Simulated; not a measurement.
# CaS (Oldhamite, Fm-3m): vibrational entropy S against temperature, fitted and tested on a withheld row

The database entry behind the starting cell differs from later determinations by our own check (0.1 to 0.3 % short, probably kX units), so it need not match the best structure at ambient conditions.

System: CaS (Oldhamite, Fm-3m), 1 Ca and 1 S in the cell. Cell as run: a = 4.039, b = 4.039, c = 4.039 Å, angles 60.0, 60.0, 60.0°, 2 atoms. From the study “CaS (Oldhamite, Fm-3m): phonons and vibrational spectra”.

Method: DFT PBE, scalar-relativistic, plane waves, PAW; PAW set soft_1. Settings shared by all rows: cutoff 420 eV, 8×8×8 k-mesh, 4×4×4 q-mesh, fixed occupations, PAW set soft 1. Without the field, the optical modes at Γ form one degenerate level at 215 cm⁻¹. With the macroscopic field of the longitudinal modes the top of the zone-centre spectrum lies at 336 cm⁻¹, against 215 cm⁻¹ without it. These are harmonic frequencies at zero temperature: anharmonic shifts, linewidths and thermal expansion are left out.

Harmonic thermodynamic functions per atom, from the density of states. Interpolated from a 4×4×4 q mesh.

Results; the value marked ? is withheld:

```tsv
temperature (K)	vibrational entropy S (J/mol-atom/K)
0	0.00
50	1.47
100	7.62
200	20.07
300	29.10
400	35.88
500	41.25
600	45.70
700	49.48
800	52.77
900	55.68
1000	?
```

**Question.** Fit the rows given and predict the vibrational entropy S at temperature = 1000 K.

**Law.** At high temperature the harmonic entropy is S = 3R [ln(T/θ₀) + 1] + b/T², with kθ₀ the geometric mean of ħω, so S − 3R ln T is a straight line in 1/T² (3R = 24.943 J/(mol K), T in K). Only rows from 300 K up are used. In symbols, S − 3R ln T = c0 + c1 (10⁴/T²), with vibrational entropy S in J/mol-atom/K.

**Fit.** Least squares on 7 rows: the means are 0.0413953 for 10⁴/T² and -113.75 for S − 3R ln T; the sums about the means are Sxx = 0.00744136 and Sxy = 0.0621024. So c1 = Sxy/Sxx = 8.3456 and c0 = -113.75 − c1 × 0.0413953 = -114.096.

```tsv
temperature (K)	10⁴/T²	S − 3R ln T	computed	fit	computed − fit
300	0.11111	-113.1717	29.10	29.103	-0.003
400	0.0625	-113.5675	35.88	35.873	0.007
500	0.04	-113.7635	41.25	41.251	-0.001
600	0.027778	-113.8612	45.70	45.697	0.003
700	0.020408	-113.9262	49.48	49.481	-0.001
800	0.015625	-113.9669	52.77	52.771	-0.001
900	0.012346	-113.9949	55.68	55.682	-0.002
```

The intercept is 3R (1 − ln θ₀), so θ₀ = exp(1 − c0/3R) = 264 K, or 183 cm⁻¹.

**Prediction.** At temperature = 1000 K, 10⁴/T² = 0.01, the fit gives S − 3R ln T = -114.0125, so the law predicts 58.290 J/mol-atom/K. The computed value is 58.29 J/mol-atom/K, within one unit of its last digit of the prediction. The row lies beyond the fitted rows, so this is an extrapolation.

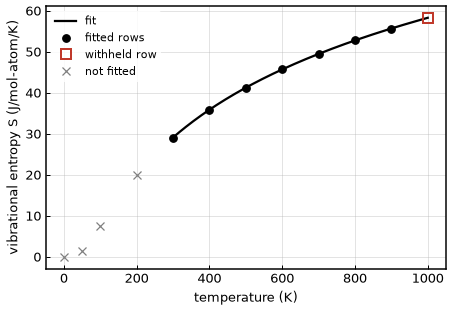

The rows, the fitted law and the withheld row.

Cost of the run (DFPT phonons, PBE, CaS, 2 atoms, k-mesh 8×8×8, cutoff 420 eV, q-mesh 4×4×4): 65 s of wall time on 4 threads of Arm Neoverse V1, shared host.

[Logs are printed without paths, hosts, clocks, repeated set-up lines and the standing remarks that a program may print on its own settings, such as how far it seeks lower states.]

[Hosts, paths, dates, database ids (printed as entryN), source tags and the programs' standing remarks are cut or masked in the printed files.]
